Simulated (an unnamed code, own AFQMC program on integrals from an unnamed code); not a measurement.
# FeHO+ (singlet): AFQMC on the coupled-cluster ladder, def2-TZVP

How near does AFQMC come to the top of the ladder for FeHO+ (singlet)?

Method: def2-TZVP, frozen cores; program: unnamed code, Gaussian basis, and an in-house AFQMC program on its integrals; all values are calculated.

To be run: CCSD(T) on RHF; CCSDT(Q) on RHF; CCSD(T) on RHF; PBE (unrestricted); CCSD(T) on RHF; r2SCAN (unrestricted); PBE0 (unrestricted); B3LYP (unrestricted); wB97M-V (unrestricted); B2PLYP (unrestricted); Phaseless AFQMC, CISD trial on RHF; Phaseless AFQMC, single-determinant trial on RHF; Free-projection AFQMC, CISD trial on RHF; UHF; CCSD(T) on UHF; CCSDT(Q) on UHF; Phaseless AFQMC, CISD trial on UHF; Phaseless AFQMC, single-determinant trial on UHF.

6 further runs of the same task are left out: 1 for a known fault of the program, 5 that didn't finish.

### Step 1. The geometry

The geometry is a PBE0/def2-TZVP stationary point (not a proven minimum) of the parent state, kept for this charge and spin.

3 atoms, charge 1, spin multiplicity 1.

Atoms are counted from 1 here; the program's logs count them from 0.

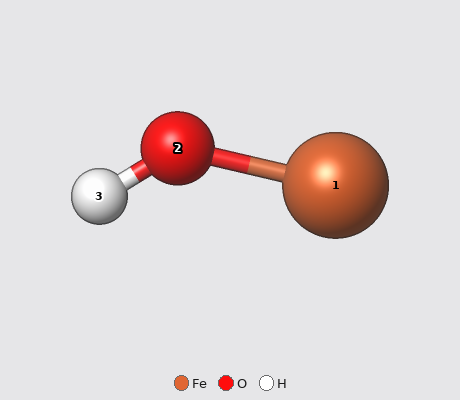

The structure; iron orange, oxygen red, hydrogen white; atoms are numbered from 1 in the order of the file.

As a file:

```xyz
3

Fe    0.00000    0.01573    0.40809
O     0.00000   -0.08936   -1.29692
H     0.00000    0.54670   -2.02373
```

### Step 2. CCSD(T) on RHF

in.yaml reads:

```yaml
crystal:
  periodic: [false, false, false]
  atoms:
    - {symbol: Fe, position_ang: [0.000000, 0.015733, 0.408090]}
    - {symbol: O, position_ang: [0.000000, -0.089358, -1.296922]}
    - {symbol: H, position_ang: [0.000000, 0.546702, -2.023726]}
basis:
  gaussian: {orbitals: def2-TZVP}
total_charge: 1
magnetization: {spin_polarized: false}
correlation: {method: ccsd_t, electrons: outside_noble_gas, hamiltonian_folder: ham}
```

The run is started by

```console
> dft run in.yaml --threads 1 --pin off --events-out ev --progress --plain --max-ram 16896MiB --backend cuda --devices 0, --max-vram 18GiB
```

The log of the run, shortened:

```text
Functional definition: HF
  name "HF"
  cite "Fock, Z. Phys. 61, 126 (1930) doi:10.1007/BF01340294"
  parent pbe
[...]
695 factors; integrals over basis functions are off by at most 1.3e-3 eV
[...]
mean field -36394.82866193 eV, -1337.4852840250 hartree, gradient 1.8e-9 eV, S^2 0.000000; 20 other end points of the search recorded, 0 dependent functions left out; unrestricted orbitals would lower it
[...]
determinant -36394.82866193 eV, -1337.4852840250 hartree, with singles and doubles -36406.59502203 eV, -1337.9176897832 hartree
determinant -36394.79298930 eV, -1337.4839730800 hartree, with singles and doubles -36406.47142696 eV, -1337.9131477480 hartree
[...]
determinant -36394.10549887 eV, -1337.4587082728 hartree, with no singles and doubles
[...]
unrestricted determinant -36396.84538837 eV, -1337.5593973548 hartree, S^2 1.9922
10 core orbitals not correlated: weight in the atoms' cores, before any rotation towards them, 0.999 or more for the frozen orbitals, at most 0.000 for the correlated occupied ones
reference -36394.74111289 eV, -1337.4820666573 hartree; 7, 7 occupied and 65, 65 virtual orbitals, 695 factors
second order -11.46064434 eV of doubles, -0.00000000 eV of singles
cycle   1  -12.05596006 eV  change   -8.5e-7 eV  update   7.2e-6
[...]
cycle   7  -12.05595762 eV  change    4.1e-6 eV  update   2.4e-6
perturbative correction -0.74809368 eV, -0.0274919356 hartree
Total energy: -36407.54516419 eV, -1337.9526068635 hartree
```

Wall time 13 s (1 × NVIDIA H100 80GB HBM3 with 1 thread of AMD EPYC 7R13 (Zen 3), shared host); peak host memory 1.8 GiB.

From the report: correlation -12.8041 eV; T1 0.110; largest double amplitude 0.06.

This run also writes the integrals to the folder ham.

### Step 3. CCSDT(Q) on RHF

Edit in.yaml of step 2 so:

```diff
@@ -10,2 +10,2 @@
 magnetization: {spin_polarized: false}
-correlation: {method: ccsd_t, electrons: outside_noble_gas, hamiltonian_folder: ham}
+correlation: {method: ccsdt_q, electrons: outside_noble_gas}
```

Same command.

The log of the run, shortened:

```text
Functional definition: HF
  name "HF"
  cite "Fock, Z. Phys. 61, 126 (1930) doi:10.1007/BF01340294"
  parent pbe
[...]
1204 factors; integrals over basis functions are off by at most 1.9e-7 eV
[...]
mean field -36394.82872853 eV, -1337.4852864727 hartree, gradient 3.8e-9 eV, S^2 0.000000; 20 other end points of the search recorded, 0 dependent functions left out; unrestricted orbitals would lower it
[...]
reference -36394.74117527 eV, -1337.4820689497 hartree; 7, 7 occupied and 65, 65 virtual orbitals, 1204 factors
second order -11.46067171 eV of doubles, -0.00000000 eV of singles
cycle   1  -11.08318070 eV  change    3.8e-1 eV  update   1.7e-1
[...]
cycle  91  -12.88389029 eV  change    2.0e-7 eV  update   2.3e-7
perturbative correction -0.34413442 eV, -0.0126467065 hartree
Total energy: -36407.96919998 eV, -1337.9681898914 hartree
```

Wall time 20 s (1 × NVIDIA H100 80GB HBM3 with 1 thread of AMD EPYC 7R13 (Zen 3), shared host); peak host memory 1.8 GiB.

From the report: correlation -13.2280 eV; T1 0.139; largest double amplitude 0.09.

### Step 4. CCSD(T) on RHF

Edit in.yaml of step 3 so:

```diff
@@ -7,5 +7,5 @@
 basis:
-  gaussian: {orbitals: def2-TZVP}
+  gaussian: {orbitals: def2-TZVPP}
 total_charge: 1
 magnetization: {spin_polarized: false}
-correlation: {method: ccsdt_q, electrons: outside_noble_gas}
+correlation: {method: ccsd_t, electrons: outside_noble_gas}
```

Launched as before.

The log of the run, shortened:

```text
Functional definition: HF
  name "HF"
  cite "Fock, Z. Phys. 61, 126 (1930) doi:10.1007/BF01340294"
  parent pbe
[...]
740 factors; integrals over basis functions are off by at most 6.7e-4 eV
[...]
mean field -36394.98247789 eV, -1337.4909366574 hartree, gradient 3.2e-9 eV, S^2 0.000000; 15 other end points of the search recorded, 0 dependent functions left out; unrestricted orbitals would lower it
[...]
reference -36394.89811354 eV, -1337.4878363246 hartree; 7, 7 occupied and 92, 92 virtual orbitals, 740 factors
second order -12.40853905 eV of doubles, -0.00000000 eV of singles
cycle   1  -12.93555388 eV  change   -3.8e-6 eV  update   8.8e-6
[...]
cycle  11  -12.93556050 eV  change   -2.5e-6 eV  update   2.5e-6
perturbative correction -0.82275663 eV, -0.0302357485 hartree
Total energy: -36408.65643067 eV, -1337.9934451535 hartree
```

Wall time 13 s (1 × NVIDIA H100 80GB HBM3 with 1 thread of AMD EPYC 7R13 (Zen 3), shared host); peak host memory 1.8 GiB.

From the report: correlation -13.7583 eV; T1 0.106; largest double amplitude 0.07.

### Step 5. PBE (unrestricted)

Edit in.yaml of step 4 so:

```diff
@@ -7,5 +7,6 @@
 basis:
-  gaussian: {orbitals: def2-TZVPP}
+  gaussian: {orbitals: def2-TZVP}
 total_charge: 1
-magnetization: {spin_polarized: false}
-correlation: {method: ccsd_t, electrons: outside_noble_gas}
+magnetization: {spin_polarized: true, initial_magnetization: 0}
+hamiltonian: {xc: {name: PBE}}
+output: {orbitals: {seedname: orbitals}}
```

The run is started by

```console
> dft run in.yaml --threads 1 --pin off --events-out ev --progress --plain --max-ram 5632MiB --backend cpu
```

The log of the run, shortened:

```text
Functional definition: PBE
  name "PBE"
  cite "Perdew, Burke & Ernzerhof, Phys. Rev. Lett. 77, 3865 (1996) doi:10.1103/PhysRevLett.77.3865"
  parent pbe
[...]
631 factors; their error is unknown
[...]
mean field -36433.66230423 eV, -1338.9123940571 hartree, gradient 6.5e-6 eV, S^2 1.913081; 18 other end points of the search recorded, 0 dependent functions left out
reference -36433.66233653 eV, -1338.9123952443 hartree; 17, 17 occupied and 65, 65 virtual orbitals, 631 factors
Total energy: -36433.66233653 eV, -1338.9123952443 hartree
```

Run time: 51 s. Hardware: 1 thread of AMD EPYC 7R13 (Zen 3), shared host; peak memory 1.8 GiB.

From the report: ⟨S²⟩ of the determinant 1.913 (pure singlet: 0.00). The determinant is far from a pure spin state, so its energy mixes those of several spin states (harmless only where they are near-degenerate, as at dissociation).

### Step 6. CCSD(T) on RHF

in.yaml reads:

```yaml
crystal:
  periodic: [false, false, false]
  atoms:
    - {symbol: Fe, position_ang: [0.000000, 0.015733, 0.408090]}
    - {symbol: O, position_ang: [0.000000, -0.089358, -1.296922]}
    - {symbol: H, position_ang: [0.000000, 0.546702, -2.023726]}
basis:
  gaussian: {orbitals: "def2-QZVPP.json"}
total_charge: 1
magnetization: {spin_polarized: false}
correlation: {method: ccsd_t, electrons: outside_noble_gas}
```

The run is started by

```console
> dft run in.yaml --threads 1 --pin off --events-out ev --progress --plain --max-ram 16896MiB --backend cuda --devices 0, --max-vram 18GiB
```

The log of the run, shortened:

```text
Functional definition: HF
  name "HF"
  cite "Fock, Z. Phys. 61, 126 (1930) doi:10.1007/BF01340294"
  parent pbe
[...]
1237 factors; integrals over basis functions are off by at most 1.0e-3 eV
[...]
mean field -36395.81960891 eV, -1337.5217006548 hartree, gradient 9.0e-7 eV, S^2 0.000000; 15 other end points of the search recorded, 0 dependent functions left out; unrestricted orbitals would lower it
[...]
reference -36395.73786775 eV, -1337.5186967226 hartree; 7, 7 occupied and 170, 170 virtual orbitals, 1237 factors
second order -13.30166631 eV of doubles, -0.00000000 eV of singles
cycle   1  -13.70792679 eV  change    4.1e-6 eV  update   8.3e-6
[...]
cycle   7  -13.70794477 eV  change    2.6e-6 eV  update   3.6e-6
perturbative correction -0.88879939 eV, -0.0326627753 hartree
Total energy: -36410.33461192 eV, -1338.0551171767 hartree
```

It took 25 s on 1 × NVIDIA H100 80GB HBM3 with 1 thread of AMD EPYC 7R13 (Zen 3), shared host; peak host memory 1.8 GiB.

From the report: correlation -14.5967 eV; T1 0.103; largest double amplitude 0.06.

### Step 7. r2SCAN (unrestricted)

Edit in.yaml of step 6 so:

```diff
@@ -7,5 +7,5 @@
 basis:
-  gaussian: {orbitals: "def2-QZVPP.json"}
+  gaussian: {orbitals: def2-TZVP}
 total_charge: 1
-magnetization: {spin_polarized: false}
-correlation: {method: ccsd_t, electrons: outside_noble_gas}
+magnetization: {spin_polarized: true, initial_magnetization: 0}
+hamiltonian: {xc: {name: r2SCAN}}
```

The run is started by

```console
> dft run in.yaml --threads 1 --pin off --events-out ev --progress --plain --max-ram 5632MiB --backend cpu
```

The log of the run, shortened:

```text
Functional definition: r2SCAN
  name "r2SCAN"
  cite "Furness, Kaplan, Ning, Perdew & Sun, J. Phys. Chem. Lett. 11, 8208 (2020) doi:10.1021/acs.jpclett.0c02405"
  cite "Furness, Kaplan, Ning, Perdew & Sun, J. Phys. Chem. Lett. 11, 9248 (2020) doi:10.1021/acs.jpclett.0c03077"
  parent r2scan
[...]
631 factors; their error is unknown
[...]
mean field -36440.73411748 eV, -1339.1722784005 hartree, gradient 6.5e-6 eV, S^2 1.936855; 32 other end points of the search recorded, 0 dependent functions left out
reference -36440.73412829 eV, -1339.1722787978 hartree; 17, 17 occupied and 65, 65 virtual orbitals, 631 factors
Total energy: -36440.73412829 eV, -1339.1722787978 hartree
```

Wall time 4.2 min (1 thread of AMD EPYC 7R13 (Zen 3), shared host); peak memory 1.8 GiB.

From the report: ⟨S²⟩ of the determinant 1.937 (pure singlet: 0.00). The determinant is far from a pure spin state, so its energy mixes those of several spin states (harmless only where they are near-degenerate, as at dissociation).

### Step 8. PBE0 (unrestricted)

Edit in.yaml of step 7 so:

```diff
@@ -10,2 +10,3 @@
 magnetization: {spin_polarized: true, initial_magnetization: 0}
-hamiltonian: {xc: {name: r2SCAN}}
+hamiltonian: {xc: {name: PBE0}}
+output: {orbitals: {seedname: orbitals}}
```

Same command.

The log of the run, shortened:

```text
Functional definition: PBE0
  name "PBE0"
  cite "Adamo & Barone, J. Chem. Phys. 110, 6158 (1999) doi:10.1063/1.478522"
  cite "Perdew, Burke & Ernzerhof, Phys. Rev. Lett. 77, 3865 (1996) doi:10.1103/PhysRevLett.77.3865"
  parent pbe
[...]
726 factors; their error is unknown
[...]
mean field -36433.62817045 eV, -1338.9111396639 hartree, gradient 2.2e-6 eV, S^2 1.940310; 15 other end points of the search recorded, 0 dependent functions left out
reference -36433.62819352 eV, -1338.9111405117 hartree; 17, 17 occupied and 65, 65 virtual orbitals, 726 factors
Total energy: -36433.62819352 eV, -1338.9111405117 hartree
```

Wall time 68 s (1 thread of AMD EPYC 7R13 (Zen 3), shared host); peak memory 1.8 GiB.

From the report: ⟨S²⟩ of the determinant 1.940 (pure singlet: 0.00). The determinant is far from a pure spin state, so its energy mixes those of several spin states (harmless only where they are near-degenerate, as at dissociation).

### Step 9. B3LYP (unrestricted)

Edit in.yaml of step 8 so:

```diff
@@ -10,3 +10,2 @@
 magnetization: {spin_polarized: true, initial_magnetization: 0}
-hamiltonian: {xc: {name: PBE0}}
-output: {orbitals: {seedname: orbitals}}
+hamiltonian: {xc: {name: B3LYP}}
```

Same command.

The log of the run, shortened:

```text
Functional definition: B3LYP
  name "B3LYP"
  cite "Stephens, Devlin, Chabalowski & Frisch, J. Phys. Chem. 98, 11623 (1994) doi:10.1021/j100096a001"
  cite "Becke, Phys. Rev. A 38, 3098 (1988) doi:10.1103/PhysRevA.38.3098"
  cite "Lee, Yang & Parr, Phys. Rev. B 37, 785 (1988) doi:10.1103/PhysRevB.37.785"
  cite "Vosko, Wilk & Nusair, Can. J. Phys. 58, 1200 (1980) doi:10.1139/p80-159"
[...]
708 factors; their error is unknown
[...]
mean field -36442.91717265 eV, -1339.2525041983 hartree, gradient 8.1e-7 eV, S^2 1.923971; 15 other end points of the search recorded, 0 dependent functions left out
reference -36442.91735034 eV, -1339.2525107286 hartree; 17, 17 occupied and 65, 65 virtual orbitals, 708 factors
Total energy: -36442.91735034 eV, -1339.2525107286 hartree
```

Wall time 67 s (1 thread of AMD EPYC 7R13 (Zen 3), shared host); peak memory 1.8 GiB.

From the report: ⟨S²⟩ of the determinant 1.924 (pure singlet: 0.00). The determinant is far from a pure spin state, so its energy mixes those of several spin states (harmless only where they are near-degenerate, as at dissociation).

### Step 10. wB97M-V (unrestricted)

Edit in.yaml of step 9 so:

```diff
@@ -10,2 +10,3 @@
 magnetization: {spin_polarized: true, initial_magnetization: 0}
-hamiltonian: {xc: {name: B3LYP}}
+hamiltonian: {xc: {name: wB97M-V}}
+output: {orbitals: {seedname: orbitals}}
```

The command is unchanged.

The log of the run, shortened:

```text
Functional definition: wB97M-V
  name "wB97M-V"
  cite "Mardirossian & Head-Gordon, J. Chem. Phys. 144, 214110 (2016) doi:10.1063/1.4952647"
  cite "Becke, J. Chem. Phys. 107, 8554 (1997) doi:10.1063/1.475007"
  cite "Vydrov & Van Voorhis, J. Chem. Phys. 133, 244103 (2010) doi:10.1063/1.3521275"
  # Of w^i u^j: cxij and so on, Table III.
[...]
  gx(w, u) = 1 - cx + cx01*u + cx10*w
[...]
      + integral(e_c_pw_mod_opposite_spin*gos(b97_w_opposite, b97_u_opposite)) + vv10(b, c)
686 factors; their error is unknown
124 factors; integrals over basis functions are off by at most 6.7e-5 eV
[...]
mean field -36439.09670363 eV, -1339.1121045514 hartree, gradient 2.2e-6 eV, S^2 1.845600; 17 other end points of the search recorded, 0 dependent functions left out
reference -36439.09673862 eV, -1339.1121058374 hartree; 17, 17 occupied and 65, 65 virtual orbitals, 686 factors
Total energy: -36439.09673862 eV, -1339.1121058374 hartree
```

Run time: 3 min. Hardware: 1 thread of AMD EPYC 7R13 (Zen 3), shared host; peak memory 1.8 GiB.

From the report: ⟨S²⟩ of the determinant 1.846 (pure singlet: 0.00). The determinant is far from a pure spin state, so its energy mixes those of several spin states (harmless only where they are near-degenerate, as at dissociation).

### Step 11. B2PLYP (unrestricted)

Edit in.yaml of step 10 so:

```diff
@@ -10,3 +10,3 @@
 magnetization: {spin_polarized: true, initial_magnetization: 0}
-hamiltonian: {xc: {name: wB97M-V}}
-output: {orbitals: {seedname: orbitals}}
+hamiltonian: {xc: {name: B2PLYP}}
+correlation: {electrons: outside_noble_gas}
```

Launched as before.

The log of the run, shortened:

```text
Functional definition: B2PLYP
  name "B2PLYP"
  cite "Grimme, J. Chem. Phys. 124, 034108 (2006) doi:10.1063/1.2148954"
  cite "Becke, Phys. Rev. A 38, 3098 (1988) doi:10.1103/PhysRevA.38.3098"
  cite "Lee, Yang & Parr, Phys. Rev. B 37, 785 (1988) doi:10.1103/PhysRevB.37.785"
[...]
695 factors; integrals over basis functions are off by at most 1.3e-3 eV
[...]
mean field -36428.74903210 eV, -1338.7318346367 hartree, gradient 1.7e-10 eV, S^2 1.978553; 19 other end points of the search recorded, 0 dependent functions left out
10 core orbitals not correlated: weight in the atoms' cores, before any rotation towards them, 0.999 or more for the frozen orbitals, at most 0.000 for the correlated occupied ones
reference -36428.74913887 eV, -1338.7318385604 hartree; 7, 7 occupied and 65, 65 virtual orbitals, 695 factors
second order -14.44525815 eV of doubles, -0.00000000 eV of singles
Total energy: -36432.64935857 eV, -1338.8751689907 hartree
```

Run time: 4.6 min. Hardware: 1 thread of AMD EPYC 7R13 (Zen 3), shared host; peak memory 1.8 GiB.

From the report: ⟨S²⟩ of the determinant 1.979 (pure singlet: 0.00). The determinant is far from a pure spin state, so its energy mixes those of several spin states (harmless only where they are near-degenerate, as at dissociation).

### Step 12. Phaseless AFQMC, CISD trial on RHF

It reads the integrals that the CCSD(T) run on this determinant wrote.

The run is started by

```console
> afqmc ham --method phaseless --trial cisd --walkers 4000 --populations 20 --least-time 60 --time-step 0.005 --steps-per-block 50 --equilibration-blocks 40 --max-blocks 4000 --target-error 0.00022 --factor-cut 1e-05 --seed 4783 --release-times 0.24,0.6,1.2,1.8,2.6 --release-step 0.04 --release-every 3 --taylor-order 6
```

The log of the run:

```text
orbitals 72  electrons 7 7  factors 579 of 695
reference energy -1337.48206666 Eh
CCSD correlation -0.44304819 Eh in 45 cycles, weight of the determinant in the CISD state 0.6480
energy of the start -1337.925125 Eh
 block  time / (1/Eh)  mean weight  energy / Eh
     1     0.250  1.0005  -1337.924080
     2     0.500  1.0000  -1337.931831
     3     0.750  0.9998  -1337.936738
     4     1.000  0.9998  -1337.938067
     5     1.250  1.0003  -1337.941185
     6     1.500  1.0004  -1337.943667
     7     1.750  0.9993  -1337.945310
     8     2.000  0.9995  -1337.946271
     9     2.250  1.0004  -1337.947709
    10     2.500  0.9998  -1337.948421
    17     4.250  0.9994  -1337.948833
    25     6.250  1.0001  -1337.950927
    33     8.250  0.9998  -1337.956600
    41    10.250  1.0002  -1337.959398
    49    12.250  1.0003  -1337.961502
    57    14.250  1.0001  -1337.962030
    65    16.250  0.9999  -1337.957513
    73    18.250  1.0000  -1337.956584
    81    20.250  0.9998  -1337.953499
    89    22.250  0.9991  -1337.956952
    97    24.250  1.0000  -1337.955711
   105    26.250  1.0002  -1337.958443
   113    28.250  1.0006  -1337.959172
   121    30.250  1.0011  -1337.958382
   129    32.250  0.9995  -1337.955881
   137    34.250  0.9996  -1337.961772
   145    36.250  0.9993  -1337.963454
   153    38.250  0.9997  -1337.959104
   161    40.250  0.9994  -1337.955509
   169    42.250  1.0004  -1337.962191
   177    44.250  1.0005  -1337.957937
   185    46.250  1.0000  -1337.957120
   193    48.250  0.9990  -1337.959951
   201    50.250  0.9997  -1337.951161
   209    52.250  0.9998  -1337.963845
   217    54.250  1.0001  -1337.958207
   225    56.250  0.9995  -1337.958214
   233    58.250  1.0003  -1337.958470
   241    60.250  1.0000  -1337.958580
   249    62.250  1.0009  -1337.962268
   257    64.250  1.0000  -1337.957938
   265    66.250  1.0000  -1337.960555
   273    68.250  0.9999  -1337.958845
   281    70.250  1.0002  -1337.961125
   289    72.250  1.0002  -1337.957998
   297    74.250  0.9995  -1337.957171
   305    76.250  1.0003  -1337.967386
   313    78.250  1.0005  -1337.959580
   321    80.250  0.9995  -1337.953882
error from the spread of 20 populations
released: time / (1/Eh)  energy / Eh  error  mean overlap
  0.24  -1337.959627  0.000442  0.9942
  0.60  -1337.959588  0.000622  0.9856
  1.20  -1337.960217  0.001061  0.9789
  1.80  -1337.955049  0.002779  0.9766
  2.60  -1337.968793  0.009455  0.9595
energy -1337.959074 +/- 0.000378 Eh
```

Energy -36407.7211 ± 0.0103 eV. Caveats: constraint bias not in the error; error above the target.

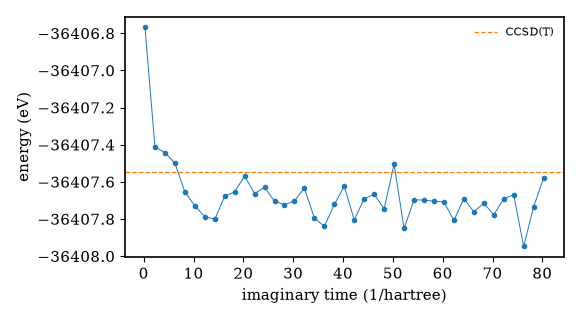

Block energies along the walk.

(Continued in part 2 of 2.)
